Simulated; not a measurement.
**YbCd15Te16 (charge +1): single-point calculation (part 1 of 2)**

- system: YbCd15Te16 (defect cell, 32 atoms in the cell, total charge +1)
- method: DFT PBE+U, scalar-relativistic, plane waves, PAW, Ueff = 6 eV on Yb f, spin-polarised

The structure derives from a Materials Project entry. It belongs to a series of runs on one base structure; here: search for the state of the open shells.

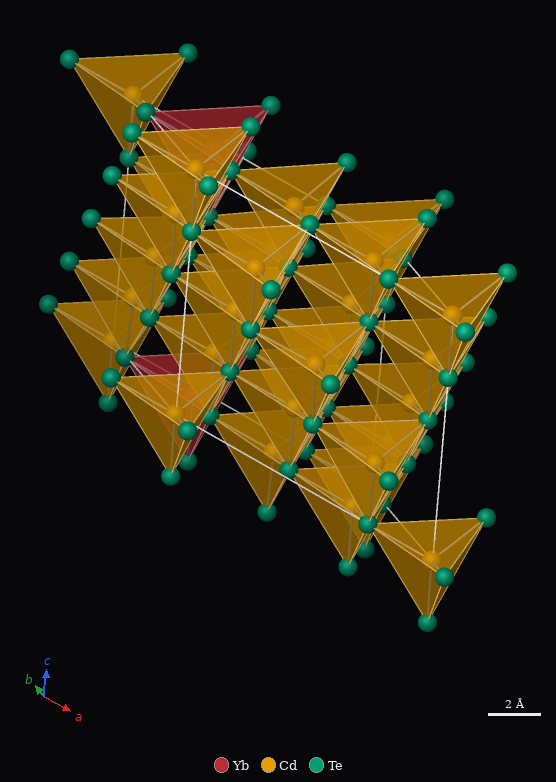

*The structure as given in the input (polyhedral view of the cell of the calculation, seen slightly off an axis; polyhedra are completed across the faces of the cell). An atom can appear more than once, as a periodic image.*

Summary:

- outcome: converged
- electrons treated: 579
- free energy: −249312.2799 eV
- Fermi energy: 6.677 eV
- gap on the k-point mesh: none (metallic)
- net moment of the cell: 1.00 μB
- integrated absolute moment: 1.05 μB
- largest force (length of the vector): 0.065 eV/Å
- hardware: 8 threads of Arm Neoverse V2, 24 GiB of memory available, shared host
- wall time: 20 s (CPU time 2.5 min)
- peak memory: 2.5 GiB

Notes:

The k-point mesh is coarse (a preliminary or cheap run), so energies and forces are approximate. The electronic state found may not be the lowest one. The program warns: the state was not tested for a lower one. The cell is charged and computed with a neutralising background, so its energy and pressure depend on the cell and aren't those of a real crystal. DFT+U on an f shell has many self-consistent states, and spin–orbit coupling is left out here.

Input file:
```yaml
crystal:
  lattice:
    - [6.620040484, 6.620040484, -6.620040484]
    - [-6.620040484, -6.620040484, -6.620040484]
    - [-6.620040484, 6.620040484, 6.620040484]
  atoms:
    - { symbol: Yb, position: [0.25, 0.75, 0.0], spin: 1.0 }
    - { symbol: Cd, position: [0.5024740354, 0.4972367031, 0.0] }
    - { symbol: Cd, position: [0.75, 0.25, 0.0] }
    - { symbol: Cd, position: [0.75, 0.75, 0.5] }
    - { symbol: Cd, position: [-0.0027632969, 0.75, 0.2524740354] }
    - { symbol: Cd, position: [0.25, 0.4972367031, 0.2524740354] }
    - { symbol: Cd, position: [0.5027632969, 0.2552373323, 0.2527632969] }
    - { symbol: Cd, position: [0.7552373323, 0.0027632969, 0.2527632969] }
    - { symbol: Cd, position: [-0.0027632969, 0.0024740354, 0.0] }
    - { symbol: Cd, position: [0.5024740354, 0.75, 0.7472367031] }
    - { symbol: Cd, position: [0.7447626677, 0.4975259646, 0.7475259646] }
    - { symbol: Cd, position: [-0.0024740354, 0.4975259646, 0.4947626677] }
    - { symbol: Cd, position: [0.25, 0.25, 0.5] }
    - { symbol: Cd, position: [0.5027632969, 0.0027632969, 0.5052373323] }
    - { symbol: Cd, position: [-0.0024740354, 0.2447626677, 0.7475259646] }
    - { symbol: Cd, position: [0.25, 0.0024740354, 0.7472367031] }
    - { symbol: Te, position: [0.25, 0.4848084995, 0.0] }
    - { symbol: Te, position: [0.5006330321, 0.2480198735, 0.0] }
    - { symbol: Te, position: [0.7480198735, 0.0006330321, 0.0] }
    - { symbol: Te, position: [0.7519801265, 0.5026131586, 0.5019801265] }
    - { symbol: Te, position: [-0.0006330321, 0.4993669679, 0.2473868414] }
    - { symbol: Te, position: [0.25, 0.2480198735, 0.2506330321] }
    - { symbol: Te, position: [0.5151915005, 0.0151915005, 0.2651915005] }
    - { symbol: Te, position: [0.7480198735, 0.75, 0.2506330321] }
    - { symbol: Te, position: [-0.0151915005, 0.75, 0.0] }
    - { symbol: Te, position: [0.4973868414, 0.4993669679, 0.7493669679] }
    - { symbol: Te, position: [0.7519801265, 0.2519801265, 0.7526131586] }
    - { symbol: Te, position: [0.0026131586, 0.2519801265, 0.5019801265] }
    - { symbol: Te, position: [0.25, 0.0006330321, 0.4980198735] }
    - { symbol: Te, position: [0.5006330321, 0.75, 0.4980198735] }
    - { symbol: Te, position: [-0.0006330321, -0.0026131586, 0.7493669679] }
    - { symbol: Te, position: [0.25, 0.75, 0.7348084995] }
  host:
    lattice:
      - [0.0, 3.310020242, 3.310020242]
      - [3.310020242, 0.0, 3.310020242]
      - [3.310020242, 3.310020242, 0.0]
    atoms:
      - { symbol: Cd, position: [0.0, 0.0, 0.0] }
      - { symbol: Te, position: [0.25, 0.25, 0.25] }
total_charge: 1
basis:
  ecutwfc: 420
  xc_grid: 2
kpoints:
  mp_grid: { grid: [1, 1, 1], shift: [0.0, 0.0, 0.0] }
hamiltonian:
  xc: pbe
  hubbard: { sites: [{ species: Yb, l: f, u_eff: 6.0 }] }
scf:
  occupations: { method: gaussian, width: 0.02 }
output:
  forces: true
  stress: false
  eigenvalues: true
  populations: true
  hubbard: { sites: [{ species: Yb, l: f }] }
magnetization:
  spin_polarized: true
```

Launched with:
```bash
dft run input.yaml --threads 8 --pin off --max-ram 16384MiB --backend cpu --events-out ev --progress --plain --runs-dir out
```

Output:
```
Yb: projections on atomic orbitals take those of the free atom [Kr 4d10] 4f14 5s2 5p6 5d0 6s2, of charge +0.00 (hamiltonian.pseudopotentials.projection_atoms); the dataset's partial waves leave at most 1.5e-4 of an orbital's norm unspanned inside its sphere
Cd: projections on atomic orbitals take those of the free atom [Ar 3d10] 4s2 4p6 4d10 5s2, of charge +0.00 (hamiltonian.pseudopotentials.projection_atoms); the dataset's partial waves leave at most 1.3e-5 of an orbital's norm unspanned inside its sphere
Te: projections on atomic orbitals take those of the free atom [Kr] 4d10 5s2 5p4, of charge +0.00 (hamiltonian.pseudopotentials.projection_atoms); the dataset's partial waves leave at most 7.8e-6 of an orbital's norm unspanned inside its sphere
Engine: dft, aarch64-unknown-linux-gnu
Pseudopotentials: kind: paw
Pseudopotential: Yb, paw, valence charge 24, recommended cutoff 420 eV (normal), Yb.paw
Pseudopotential: Cd, paw, valence charge 20, recommended cutoff 420 eV (normal), Cd.paw
Pseudopotential: Te, paw, valence charge 16, recommended cutoff 420 eV (normal), Te.paw
Functional definition: PBE
  parameter kappa = 0.804
  parameter beta = 0.06672455060314922
  exchange = pbe_x(kappa = kappa, mu = beta*pi^2/3)
  correlation = pbe_c(beta = beta)
Crystal: 32 atoms, lattice volume = 1160.491 Å³
Basis set: ecut = 420 eV, 22663 PW (Γ), exchange–correlation on 160×160×160 points (8 copies of the dense FFT grid, shifted against one another)
Bands: 348, of which v1, the nominal top of the filled ones, is band 290 counted from 1 (289 counted from 0)
Symmetry: 24 space group operations
Space group: I-43m (ITA 217), of the structure as read, at distance tolerance 1.1e-4 Å
Magnetic group: BNS 217.78 (UNI 1580), of the structure as read, at distance tolerance 1.1e-4 Å
k-points: 1
Non-local potential: Yb, projectors of the file, l = 0: 3, l = 1: 2, l = 2: 2, l = 3: 3
Non-local potential: Cd, projectors of the file, l = 0: 3, l = 1: 2, l = 2: 2, l = 3: 1
Non-local potential: Te, projectors of the file, l = 0: 2, l = 1: 2, l = 2: 2, l = 3: 2
PAW form: soft (Blöchl's): semilocal exchange-correlation on the pseudo side does not see the compensation charge
PAW one-centre angular grid: Yb, 590 points (default); XC on 64 Gauss nodes
PAW one-centre angular grid: Cd, 590 points (default); XC on 64 Gauss nodes
PAW one-centre angular grid: Te, 590 points (default); XC on 64 Gauss nodes
Initial density: superposition of atomic densities (chi_scale 0.1, normalization cell)
Starting moments: Σ|m| = 1 μB on 1 of 32 sites
Initial wavefunctions: pseudopotential atomic-orbital guess
Functional: x = pbe(κ = 0.804, μ = 0.2195149727645171), c = pbe(β = 0.06672455060314922)
iter 1 solved again at ethr=2.48e-3 eV; its pass at ethr=3.10e-3 eV (dr2=1.44e1 eV) is discarded
SCF iter   1: F=—  HF=-249316.212161 eV  |F-HF|=—  |Δ(HF+E_count)|=         —  Δρ=1.94e-2 (↑1.17e-2 ↓1.94e-2)  dr2=1.44e1  dr2_m=1.07e0  M=0.146 μB ∫|m|=0.173 μB  β_m=0.30  ethr=2.48e-3  ⟨swp⟩=2.0  Hψ=3341  notcnv=0
preconditioner: auto → Resta (q_TF=auto, 2.430 Å⁻¹)  ε∞=4.3  [insulator: Δε(μ)=1.106 eV  Ē_g=10.269 eV  σ=0.020 eV  W_gap=0.81  n_scr=320 (ndim 8)  ℏωp=18.6 eV  f_vac=0.172  D(μ)=105.50/eV (n_scr^D=1288)  ε∞_Penn≈4.3]
spin=Collinear: Resta preconditioning applied to the charge; magnetization (m = ρ↑ − ρ↓) channel mixes plain (no charge-response kernel on spin).
SCF iter   2: F=—  HF=-249313.866122 eV  |F-HF|=—  |Δ(HF+E_count)|=    2.35e0  Δρ=1.19e-2 (↑9.50e-3 ↓1.19e-2)  dr2=6.30e0  dr2_m=5.17e-1  M=0.271 μB ∫|m|=0.282 μB  β_m=0.30  ethr=2.48e-3  ⟨swp⟩=3.0  Hψ=1460  notcnv=0
SCF iter   3: F=—  HF=-249312.188290 eV  |F-HF|=—  |Δ(HF+E_count)|=    1.68e0  Δρ=6.45e-3 (↑5.27e-3 ↓6.45e-3)  dr2=5.11e-1  dr2_m=2.57e-1  M=0.405 μB ∫|m|=0.409 μB  β_m=0.30  ethr=1.09e-3  ⟨swp⟩=3.0  Hψ=1407  notcnv=0  defer=102
SCF iter   4: F=—  HF=-249312.176875 eV  |F-HF|=—  |Δ(HF+E_count)|=   1.14e-2  Δρ=4.13e-3 (↑4.13e-3 ↓3.32e-3)  dr2=1.57e-1  dr2_m=1.16e-1  M=0.626 μB ∫|m|=0.629 μB  β_m=0.30  ethr=8.83e-5  ⟨swp⟩=2.5  Hψ=1393  notcnv=0  defer=102
SCF iter   5: F=—  HF=-249312.233441 eV  |F-HF|=—  |Δ(HF+E_count)|=   5.66e-2  Δρ=2.58e-3 (↑2.58e-3 ↓2.54e-3)  dr2=2.36e-2  dr2_m=6.47e-2  M=0.688 μB ∫|m|=0.694 μB  β_m=0.30  ethr=2.71e-5  ⟨swp⟩=3.0  Hψ=1174  notcnv=0  defer=102
SCF iter   6: F=—  HF=-249312.261006 eV  |F-HF|=—  |Δ(HF+E_count)|=   2.76e-2  Δρ=2.21e-3 (↑2.21e-3 ↓1.07e-3)  dr2=2.34e-2  dr2_m=2.67e-2  M=0.829 μB ∫|m|=0.837 μB  β_m=0.30  ethr=4.08e-6  ⟨swp⟩=3.0  Hψ=1308  notcnv=0  defer=102
SCF iter   7: F=—  HF=-249312.268570 eV  |F-HF|=—  |Δ(HF+E_count)|=   7.56e-3  Δρ=1.55e-3 (↑1.14e-3 ↓1.55e-3)  dr2=4.14e-3  dr2_m=1.88e-2  M=0.866 μB ∫|m|=0.879 μB  β_m=0.30  ethr=4.05e-6  ⟨swp⟩=3.0  Hψ=1196  notcnv=0  defer=102
SCF iter   8: F=—  HF=-249312.273050 eV  |F-HF|=—  |Δ(HF+E_count)|=   4.48e-3  Δρ=1.05e-3 (↑8.60e-4 ↓1.05e-3)  dr2=1.30e-3  dr2_m=9.48e-3  M=0.920 μB ∫|m|=0.938 μB  β_m=1.00  ethr=7.15e-7  ⟨swp⟩=2.5  Hψ=1279  notcnv=0  defer=102
SCF iter   9: F=—  HF=-249312.276676 eV  |F-HF|=—  |Δ(HF+E_count)|=   3.63e-3  Δρ=1.72e-4 (↑1.09e-4 ↓1.72e-4)  dr2=4.93e-4  dr2_m=9.68e-5  M=0.989 μB ∫|m|=1.027 μB  β_m=0.30  ethr=2.24e-7  ⟨swp⟩=2.0  Hψ=1184  notcnv=0  defer=102
SCF iter  10: F=—  HF=-249312.277757 eV  |F-HF|=—  |Δ(HF+E_count)|=   1.08e-3  Δρ=1.10e-4 (↑6.48e-5 ↓1.10e-4)  dr2=1.46e-4  dr2_m=5.32e-5  M=0.991 μB ∫|m|=1.033 μB  β_m=0.30  ethr=8.51e-8  ⟨swp⟩=2.0  Hψ=1114  notcnv=0  defer=102
Mixer restart at iter 10: flushing history
spin-set hold released at iteration 10 (site moments contracting): the magnetisation degrees of freedom join the quasi-Newton model from the next iteration; the mixer history was flushed
SCF iter  11: F=—  HF=-249312.278311 eV  |F-HF|=—  |Δ(HF+E_count)|=   5.54e-4  Δρ=5.24e-5 (↑5.24e-5 ↓5.23e-5)  dr2=1.52e-5  dr2_m=2.64e-5  M=0.992 μB ∫|m|=1.037 μB  β_m=0.61  ethr=2.52e-8  ⟨swp⟩=3.0  Hψ=1140  notcnv=0  defer=102
SCF iter  12: F=—  HF=-249312.280306 eV  |F-HF|=—  |Δ(HF+E_count)|=   1.99e-3  Δρ=1.64e-4 (↑1.12e-4 ↓1.64e-4)  dr2=7.47e-4  dr2_m=9.32e-6  M=0.995 μB ∫|m|=1.047 μB  β_m=0.44  ethr=2.63e-9  ⟨swp⟩=4.0  Hψ=1537  notcnv=0  defer=102
SCF iter  13: F=—  HF=-249312.279866 eV  |F-HF|=—  |Δ(HF+E_count)|=   4.40e-4  Δρ=1.03e-5 (↑8.70e-6 ↓1.03e-5)  dr2=1.92e-6  dr2_m=5.98e-7  M=0.995 μB ∫|m|=1.049 μB  β_m=0.72  ethr=2.63e-9  ⟨swp⟩=4.0  Hψ=1465  notcnv=0  defer=102
SCF iter  14: F=—  HF=-249312.279870 eV  |F-HF|=—  |Δ(HF+E_count)|=   4.30e-6  Δρ=4.72e-6 (↑4.09e-6 ↓4.72e-6)  dr2=6.56e-7  dr2_m=1.03e-7  M=0.995 μB ∫|m|=1.050 μB  β_m=0.86  ethr=3.31e-10  ⟨swp⟩=2.0  Hψ=1322  notcnv=0  defer=102
iter 15 met the thresholds in force, and the SCF goes on: an eigenvalue changes by 0.60 meV, over its tolerance of 0.50 meV (output.eigenvalues, Limitations)
SCF iter  15: F=-249312.279873 eV  HF=-249312.279872 eV  |F-HF|=2.35e-7  |Δ(HF+E_count)|=   1.96e-6  Δρ=9.57e-7 (↑9.57e-7 ↓9.24e-7)  dr2=8.89e-8  dr2_m=1.36e-9  M=0.995 μB ∫|m|=1.051 μB  β_m=0.93  ethr=1.73e-11  ⟨swp⟩=12.5  Hψ=4816  notcnv=0
SCF iter  16: F=-249312.279873 eV  HF=-249312.279873 eV  |F-HF|=4.41e-8  |Δ(HF+E_count)|=   2.37e-7  Δρ=5.63e-7 (↑5.18e-7 ↓5.63e-7)  dr2=2.70e-8  dr2_m=2.46e-11  M=0.995 μB ∫|m|=1.051 μB  ethr=1.54e-11  ⟨swp⟩=3.0  Hψ=2572  notcnv=0
SCF 1 converged in 16 iterations: F = -249312.279873 eV  dr2 = 2.70e-8
  greatest PAW one-centre occupation: 1.000 electrons in one spin orbital (limit 2), on the Cd atom at site 12 (counted from 0), in its partial waves of l = 0
```

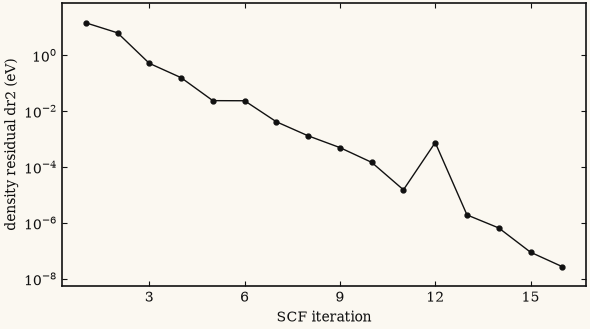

*Convergence of the self-consistent field: density residual dr2 against the SCF iteration.*

The residual comes down, with one marked jump up, by a factor of about 50, at step 12.

```
SCF converged after 16 iterations
an eigenvalue changed by more than its tolerance at an iteration that met the thresholds in force, so the SCF went on 1 time: the last check found none over its tolerance
Magnetization: 0.9955 μB (289.9977 up, 289.0023 down)
Absolute magnetization: 1.0544 μB (∫|ρ↑−ρ↓|, with the PAW one-centre terms)
Spin contamination: 0.0002 ħ² per cell (⟨S²⟩ above its minimum at these occupations)
Per-site moments (μB) at R_I (Å): [(0.015998974444930886, 1.2543098310356318), (0.0037250380484972817, 1.175870801100818), (0.004243571410944755, 1.1763737898619355), (0.0042435714109449255, 1.1763737898619355), (0.0037250380484973146, 1.1758708011008188), (0.0037250380484976065, 1.175870801100818), (0.003725038048497319, 1.1758708011008179), (0.00372503804849725, 1.1758708011008188), (0.0037250380484972713, 1.1758708011008179), (0.003725038048497328, 1.1758708011008179), (0.0037250380484973563, 1.175870801100818), (0.0037250380484973736, 1.1758708011008185), (0.004243571410944929, 1.1763737898619355), (0.0037250380484972123, 1.1758708011008179), (0.003725038048497451, 1.175870801100818), (0.0037250380484973, 1.175870801100818), (0.027930079934567417, 1.175870801100818), (0.036679117391366145, 1.1758785233673261), (0.03667911739136643, 1.1758785233673263), (0.03667911739136649, 1.1758785233673261), (0.03667911739136653, 1.1758785233673261), (0.036679117391366166, 1.1758785233673261), (0.027930079934567427, 1.1758708011008179), (0.03667911739136614, 1.1758785233673261), (0.027930079934567104, 1.1758708011008179), (0.0366791173913665, 1.1758785233673268), (0.03667911739136599, 1.1758785233673261), (0.0366791173913661, 1.175878523367326), (0.03667911739136637, 1.1758785233673261), (0.03667911739136602, 1.1758785233673261), (0.036679117391366305, 1.1758785233673261), (0.02793007993456759, 1.1758708011008179)]
Free energy (F): -249312.279873 eV
Harris-Foulkes:  -249312.279873 eV  (|F-HF|=4.41e-8)
Internal energy: -249312.264350 eV  (E = F + TS)
E sigma→0 (E₀):  -249312.272111 eV
Entropy (-TS):   -0.015523 eV (-0.485 meV/atom)
Fermi energy:    6.676636 eV
--- Per-component energies (eV) ---
  E_band       = -12548.335703
  E_kinetic    = 10796.052502
  E_local      = -91790.161872  (includes V_loc(G=0)·N_el)
  E_nonlocal   = -3894.277971
  E_hartree    = 45824.116566
  E_xc         = -4785.554879
  E_vxc        = -5170.837935  (∫ρ·V_xc dr)
  E_hubbard    = 0.077471  (on-site DFT+U / exact-exchange correction)
  E_vhub       = -41.767362  (the Hubbard potential's part of the band-sum identity)
  E_paw        = -143218.518383  (= ΣΔE_a)
  E_vpaw       = -14095.571620  (= ΣTr[D̂ρ^β])
  E_aug_tail   = -0.002590  (compensation charges beyond the density's cutoff)
  E_ewald      = -62243.995194
  E_smearing   = -0.015523  (= −TS)
  E_closure    = -0.000000  (closes the sum)
  E_deformation_potential = 12.001276  (in the stress; not in F)
  Σ components = -249312.279873   (vs F -249312.279873, Δ=0.00e0)
```
